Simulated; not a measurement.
## Run report: Ni₁₂C, geometry relaxation (part 1 of 3)

- system: Ni₁₂C (slab, 13 atoms in the cell)
- method: DFT PBE, scalar-relativistic, plane waves, PAW, PAW set soft_1, spin-polarised

The structure derives from an entry of the Crystallography Open Database. The input holds or restrains some coordinates. Forces given for the steps count only the free coordinates. Figures and captions count atoms from 1; the log counts them from 0 in places.

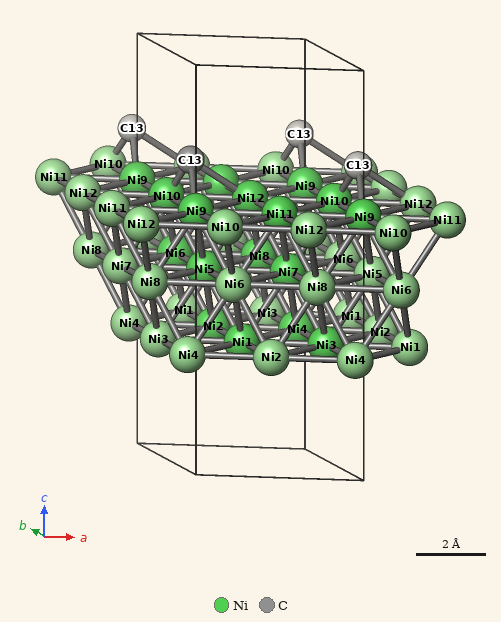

**Figure 1.** The input geometry (ball-and-stick view of the cell of the calculation, with the vacuum cut short, seen slightly off an axis; neighbours outside the cell are drawn fainter; atoms are numbered from 1 in the order of the input). An atom can appear more than once, as a periodic image. Near neighbours in the periodic cell (some may lie outside the picture): Ni has 9 Ni at 2.46 to 2.49 Å; Ni has 12 Ni at 2.46 to 2.49 Å; Ni has 1 C at 1.66 to 2.19 Å and 9 Ni at 2.46 to 2.49 Å; C has 3 Ni at 1.66 to 2.19 Å.

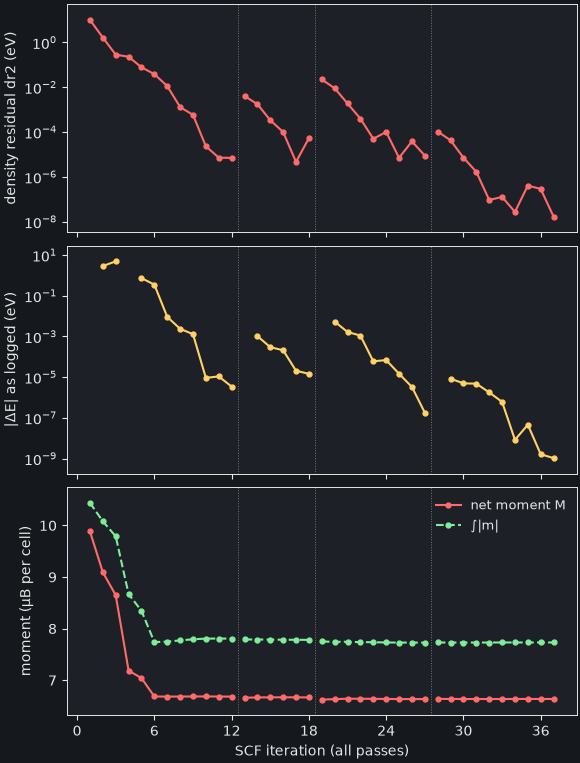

**Figure 2.** Convergence of the self-consistent field: density residual dr2, size of the energy change and magnetic moment against the SCF iteration. The dotted lines part the SCF passes of the relaxation: geometry steps, rejected trials and re-solves on a re-selected basis. The passes take 12, 6, 9 and 10 iterations. The net moment goes from 9.9 to 6.6 μB per cell.

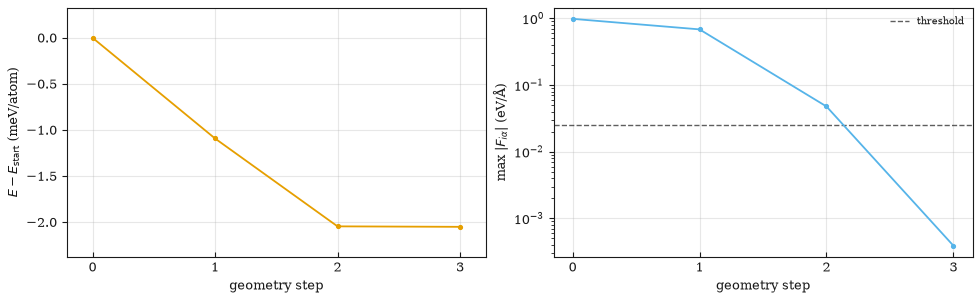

**Figure 3.** Progress of the restrained relaxation, step by step (the first geometry is step 0 here and step 1 in the log).

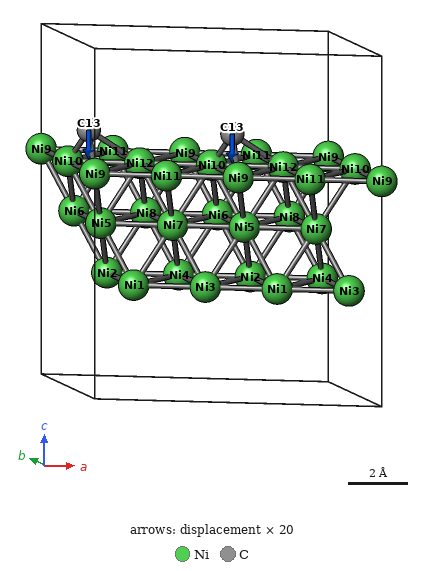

**Figure 4.** The starting structure with the displacements as blue arrows, magnified 20 times (ball-and-stick view of the 2 × 1 repeat of the cell, with the vacuum cut short, seen slightly off an axis). Over 3 geometry steps the energy falls by 2.1 meV per atom. The largest force component goes from 0.98 to 0.00039 eV/Å. C13 moves most: 0.053 Å. Ni stays in place. The lattice vectors keep their values. Distances before and after: Ni10–C13 1.657 → 1.618 Å, Ni9–C13 1.944 → 1.910 Å, Ni12–C13 2.193 → 2.164 Å. Among the angles that change: Ni9–C13–Ni10 87.0° → 89.3°. (Atoms are counted from 1 in the order of the input.)

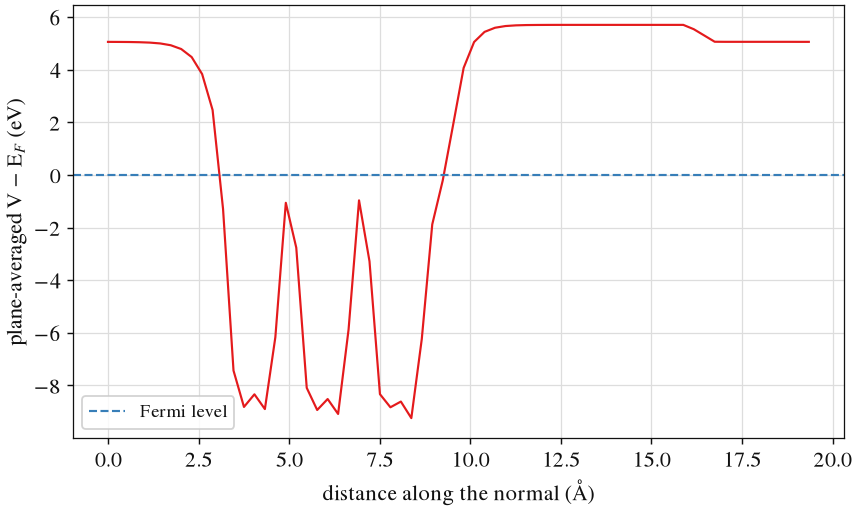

**Figure 5.** Plane average of the electrostatic potential energy of an electron across the cell, from the Fermi level. The vacuum level lies 5.71 eV above the Fermi level on the upper side and 5.06 eV on the lower.

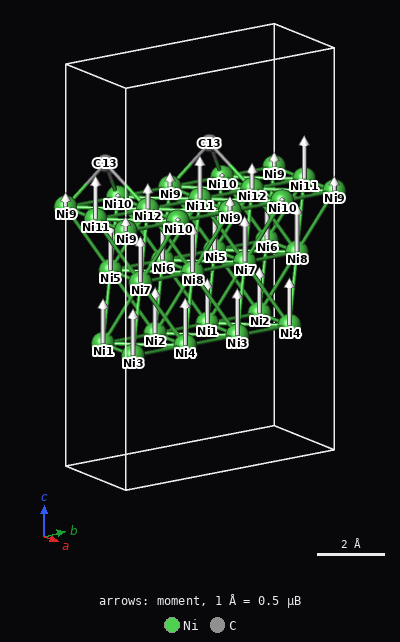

**Figure 6.** Magnetic moments of the sites as white arrows (ball-and-stick view of the 1 × 2 repeat of the cell, with the vacuum cut short, seen slightly off an axis; atoms are numbered from 1 in the order of the input); small moments hardly show. The run is collinear, so the axis drawn is arbitrary. Site moments: Ni5, Ni8 (0.74 μB); Ni4 (0.73 μB); Ni3 (0.72 μB); Ni2, Ni7 (0.71 μB); Ni1 (0.69 μB); Ni6 (0.68 μB); Ni11 (0.67 μB), among others. They are counted near the atoms and needn't add up to the moment of the cell.

The input and output of the run follow.

Input
```yaml
crystal:
  lattice:
    - [4.9764658027, 0.0, 0.0]
    - [-2.4882329014, 4.3097458062, 0.0]
    - [0.0, 0.0, 19.4896931242]
  atoms:
    - { symbol: Ni, position: [0.3333333333, 0.1666666667, 0.2052366846], spin: 0.83 }
    - { symbol: Ni, position: [0.3333333333, 0.6666666667, 0.2052366846], spin: 0.83 }
    - { symbol: Ni, position: [0.8333333333, 0.1666666667, 0.2052366846], spin: 0.83 }
    - { symbol: Ni, position: [0.8333333333, 0.6666666667, 0.2052366846], spin: 0.83 }
    - { symbol: Ni, position: [0.1666666667, 0.3333333333, 0.3075879373], spin: 0.89 }
    - { symbol: Ni, position: [0.1666666667, 0.8333333333, 0.3075879373], spin: 0.89 }
    - { symbol: Ni, position: [0.6666666667, 0.3333333333, 0.3075879373], spin: 0.89 }
    - { symbol: Ni, position: [0.6666666667, 0.8333333333, 0.3075879373], spin: 0.89 }
    - { symbol: Ni, position: [0.0, 0.0, 0.4099445319], spin: 0.83 }
    - { symbol: Ni, position: [0.0, 0.5, 0.4099445319], spin: 0.83 }
    - { symbol: Ni, position: [0.5, 0.0, 0.4099445319], spin: 0.83 }
    - { symbol: Ni, position: [0.5, 0.5, 0.4099445319], spin: 0.83 }
    - { symbol: C, position: [0.0833333333, 0.3333333333, 0.4736508094], spin: 2.0 }
basis:
  ecutwfc: 420
kpoints:
  mp_grid: { grid: [6, 6, 1] }
hamiltonian:
  xc: pbe
  pseudopotentials: { kind: paw, paw: { folder: soft_1 } }
scf:
  occupations: { method: gaussian, width: 0.1 }
output:
  forces: true
  eigenvalues: true
  populations: true
magnetization:
  spin_polarized: true
relax:
  adjacent_minimum: "off"
  f_tol: 0.025
  max_steps: 16
  constraints:
    - { sites: [0, 1, 2, 3, 4, 5, 6, 7, 8, 9, 10, 11] }
    - { sites: [12], fix: xy }
efield:
  axis: 3
  dipole_correction: true
  ramp_width: 0.04
```

Run as:
```bash
dft run input.yaml --threads 8 --pin off --max-ram 22528MiB --backend cpu --events-out ev --progress --plain --runs-dir out
```

Output
```
Engine: dft, aarch64-unknown-linux-gnu
Pseudopotentials: kind: paw
Pseudopotential: Ni, paw, valence charge 18, recommended cutoff 420 eV (normal), [file]
Pseudopotential: C, paw, valence charge 4, recommended cutoff 420 eV (normal), [file]
Functional definition: PBE
  parameter kappa = 0.804
  parameter beta = 0.06672455060314922
  exchange = pbe_x(kappa = kappa, mu = beta*pi^2/3)
  correlation = pbe_c(beta = beta)
Crystal: 13 atoms, lattice volume = 418.001 Å³
Basis set: ecut = 420 eV, 8195 PW (Γ), exchange–correlation on 72×72×270 points (8 copies of the dense FFT grid, shifted against one another)
Bands: 140, of which v1, the nominal top of the filled ones, is band 110 counted from 1 (109 counted from 0)
Symmetry: 1 space group operations
k-points: 20 of 36 (time reversal used)
Non-local potential: Ni, projectors of the file, l = 0: 3, l = 1: 2, l = 2: 3, l = 3: 1
Non-local potential: C, projectors of the file, l = 0: 2, l = 1: 2, l = 2: 1
PAW form: soft (Blöchl's): semilocal exchange-correlation on the pseudo side does not see the compensation charge
PAW one-centre angular grid: Ni, 590 points (default); XC on 64 Gauss nodes
PAW one-centre angular grid: C, 110 points (default); XC on 64 Gauss nodes
Initial density: superposition of atomic densities (neutral atoms: chi_scale 0, normalization atom)
Starting moments: Σ|m| = 12.2 μB on 13 of 13 sites
Initial wavefunctions: pseudopotential atomic-orbital guess
Functional: x = pbe(κ = 0.804, μ = 0.2195149727645171), c = pbe(β = 0.06672455060314922)
SCF iter   1: F=—  HF=-70308.184184 eV  |F-HF|=—  |Δ(HF+E_count)|=         —  Δρ=2.77e-2 (↑2.37e-2 ↓2.77e-2)  dr2=1.01e1  dr2_m=1.09e0  M=9.884 μB ∫|m|=10.439 μB  β_m=1.00  ethr=3.10e-3  p=0.000 e·Å  D=5.64e-6 V/Å  ΔV_dip=-0.00 eV  dr2_dipole=9.93e-2  V_vac-E_F(+/−)=7.17/7.17 eV  ⟨swp⟩=9.0  Hψ=28087  notcnv=0  defer=292
Mixer restart at iter 1: flushing history
efield: sawtooth ramp at fractional position 0.8194 (placed from the atoms, in the widest stretch of the axis that holds none; the zero of the levels goes with the place), width 0.0400; the density the first Hamiltonian is built on has a dipole p = 0.000 e·Å; the dipole correction subtracts the counter field D = 5.64e-6 V/Å, which shifts the + side's vacuum level by -0.00 eV against the − side's; the planar-averaged density in the ramp window peaks in size at 5.6e-6 e/Å³
preconditioner: auto → LDOS  [metal: Δε(μ)=0.002 eV  Ē_g=7.659 eV  σ=0.100 eV  W_gap=0.01  n_scr=92 (ndim 8)  ℏωp=20.2 eV  f_vac=0.600  D(μ)=24.25/eV (n_scr^D=254)]
spin=Collinear: LDOS preconditioning applied to the charge; magnetization (m = ρ↑ − ρ↓) channel mixes plain (no charge-response kernel on spin).
SCF iter   2: F=—  HF=-70311.096542 eV  |F-HF|=—  |Δ(HF+E_count)|=    2.91e0  Δρ=1.01e-2 (↑1.01e-2 ↓1.01e-2)  dr2=1.64e0  dr2_m=8.16e-2  M=9.092 μB ∫|m|=10.080 μB  β_m=0.34  ethr=3.10e-3  p=-0.012 e·Å  D=-5.10e-3 V/Å  ΔV_dip=0.10 eV  dr2_dipole=3.61e-2  V_vac-E_F(+/−)=6.48/6.38 eV  ⟨swp⟩=2.7  Hψ=9152  notcnv=0  defer=731
density mixer auto → msr1: a metal under ldos (density of states about μ 3.21 of a free-electron gas's, 92 screened modes)
SCF iter   3: F=—  HF=-70316.013923 eV  |F-HF|=—  |Δ(HF+E_count)|=    4.92e0  Δρ=6.00e-3 (↑5.57e-3 ↓6.00e-3)  dr2=2.84e-1  dr2_m=6.88e-2  M=8.649 μB ∫|m|=9.790 μB  β_m=0.44  ethr=7.46e-4  p=-0.024 e·Å  D=-1.02e-2 V/Å  ΔV_dip=0.20 eV  dr2_dipole=8.42e-3  V_vac-E_F(+/−)=6.03/5.83 eV  ⟨swp⟩=3.0  Hψ=9044  notcnv=0  defer=737
SCF iter   4: F=—  HF=-70319.511852 eV  |F-HF|=—  |Δ(HF+E_count)|=         —  Δρ=1.63e-2 (↑1.00e-2 ↓1.63e-2)  dr2=2.29e-1  dr2_m=6.32e-1  M=7.186 μB ∫|m|=8.669 μB  β_m=0.44  ethr=1.29e-4  p=-0.038 e·Å  D=-1.66e-2 V/Å  ΔV_dip=0.32 eV  dr2_dipole=1.24e-2  V_vac-E_F(+/−)=5.77/5.44 eV  ⟨swp⟩=2.8  Hψ=12112  notcnv=0  defer=731
SCF iter   5: F=—  HF=-70320.251427 eV  |F-HF|=—  |Δ(HF+E_count)|=   7.40e-1  Δρ=1.09e-2 (↑7.42e-3 ↓1.09e-2)  dr2=7.76e-2  dr2_m=3.11e-1  M=7.042 μB ∫|m|=8.346 μB  β_m=0.72  ethr=1.04e-4  p=-0.053 e·Å  D=-2.31e-2 V/Å  ΔV_dip=0.45 eV  dr2_dipole=5.61e-3  V_vac-E_F(+/−)=5.75/5.30 eV  ⟨swp⟩=2.0  Hψ=8304  notcnv=0  defer=731
SCF iter   6: F=—  HF=-70320.604544 eV  |F-HF|=—  |Δ(HF+E_count)|=   3.53e-1  Δρ=2.81e-3 (↑1.32e-3 ↓2.81e-3)  dr2=3.83e-2  dr2_m=6.25e-3  M=6.685 μB ∫|m|=7.740 μB  β_m=0.68  ethr=3.53e-5  p=-0.081 e·Å  D=-3.49e-2 V/Å  ΔV_dip=0.68 eV  dr2_dipole=1.28e-3  V_vac-E_F(+/−)=5.80/5.12 eV  ⟨swp⟩=2.2  Hψ=10937  notcnv=0  defer=740
SCF iter   7: F=—  HF=-70320.595344 eV  |F-HF|=—  |Δ(HF+E_count)|=   9.20e-3  Δρ=1.17e-3 (↑1.17e-3 ↓1.11e-3)  dr2=1.13e-2  dr2_m=7.62e-4  M=6.683 μB ∫|m|=7.748 μB  β_m=0.63  ethr=1.74e-5  p=-0.086 e·Å  D=-3.73e-2 V/Å  ΔV_dip=0.73 eV  dr2_dipole=4.56e-4  V_vac-E_F(+/−)=5.79/5.06 eV  ⟨swp⟩=2.2  Hψ=10802  notcnv=0  defer=741
SCF iter   8: F=—  HF=-70320.597726 eV  |F-HF|=—  |Δ(HF+E_count)|=   2.38e-3  Δρ=6.38e-4 (↑3.72e-4 ↓6.38e-4)  dr2=1.30e-3  dr2_m=4.83e-4  M=6.684 μB ∫|m|=7.772 μB  β_m=0.70  ethr=5.13e-6  p=-0.084 e·Å  D=-3.62e-2 V/Å  ΔV_dip=0.71 eV  dr2_dipole=8.57e-6  V_vac-E_F(+/−)=5.78/5.08 eV  ⟨swp⟩=3.0  Hψ=11736  notcnv=0  defer=731
SCF iter   9: F=—  HF=-70320.599025 eV  |F-HF|=—  |Δ(HF+E_count)|=   1.30e-3  Δρ=3.64e-4 (↑2.88e-4 ↓3.64e-4)  dr2=5.84e-4  dr2_m=2.02e-4  M=6.685 μB ∫|m|=7.794 μB  β_m=0.70  ethr=5.93e-7  p=-0.084 e·Å  D=-3.63e-2 V/Å  ΔV_dip=0.71 eV  dr2_dipole=7.21e-6  V_vac-E_F(+/−)=5.78/5.07 eV  ⟨swp⟩=2.0  Hψ=9929  notcnv=0  defer=731
SCF iter  10: F=—  HF=-70320.599034 eV  |F-HF|=—  |Δ(HF+E_count)|=   9.24e-6  Δρ=9.55e-5 (↑9.10e-5 ↓9.55e-5)  dr2=2.32e-5  dr2_m=2.58e-5  M=6.686 μB ∫|m|=7.807 μB  β_m=0.82  ethr=2.65e-7  p=-0.084 e·Å  D=-3.62e-2 V/Å  ΔV_dip=0.71 eV  dr2_dipole=8.29e-7  V_vac-E_F(+/−)=5.77/5.07 eV  ⟨swp⟩=2.1  Hψ=8423  notcnv=0  defer=731
SCF iter  11: F=—  HF=-70320.599045 eV  |F-HF|=—  |Δ(HF+E_count)|=   1.09e-5  Δρ=5.06e-5 (↑3.54e-5 ↓5.06e-5)  dr2=7.20e-6  dr2_m=5.22e-6  M=6.684 μB ∫|m|=7.808 μB  β_m=0.87  ethr=1.06e-8  p=-0.084 e·Å  D=-3.63e-2 V/Å  ΔV_dip=0.71 eV  dr2_dipole=2.77e-8  V_vac-E_F(+/−)=5.78/5.07 eV  ⟨swp⟩=3.0  Hψ=10618  notcnv=0  defer=731
SCF iter  12: F=-70320.599043 eV  HF=-70320.599048 eV  |F-HF|=5.38e-6  |Δ(HF+E_count)|=   3.45e-6  Δρ=2.84e-5 (↑1.94e-5 ↓2.84e-5)  dr2=7.02e-6  dr2_m=7.93e-7  M=6.683 μB ∫|m|=7.807 μB  ethr=3.27e-9  p=-0.084 e·Å  D=-3.63e-2 V/Å  ΔV_dip=0.71 eV  dr2_dipole=6.59e-9  V_vac-E_F(+/−)=5.78/5.07 eV  ⟨swp⟩=14.9  Hψ=30112  notcnv=0
SCF 1 converged in 12 iterations: F = -70320.599043 eV  dr2 = 7.02e-6
  greatest PAW one-centre occupation: 1.001 electrons in one spin orbital (limit 2), on the Ni atom at site 10 (counted from 0), in its partial waves of l = 1
relax step   1: F+E_penalty+E_count = -70320.59904287 eV  Δ(F+E_penalty+E_count) = +0.000e0 eV  max|allowed force component| = 9.850e-1 eV/Å  Δτ_max = 0.0000 Å  (12 SCF iters, dr2 threshold 1.56e-5 eV, accepted)
Initial density: handed on by an earlier stage of this run
Starting moments: Σ|m| = 12.2 μB on 13 of 13 sites; this step starts from the density that it was given
Initial wavefunctions: those handed on with the density
iter 1 solved again at ethr=1.87e-6 eV; its pass at ethr=3.10e-3 eV (dr2=4.12e-3 eV) is discarded
```

The PBE relaxation behind this (13 atoms in its input) took 5.5 min of wall time on 8 threads of Arm Neoverse N1, with a peak memory of 3.3 GiB. The host was shared, and the program was a development build.
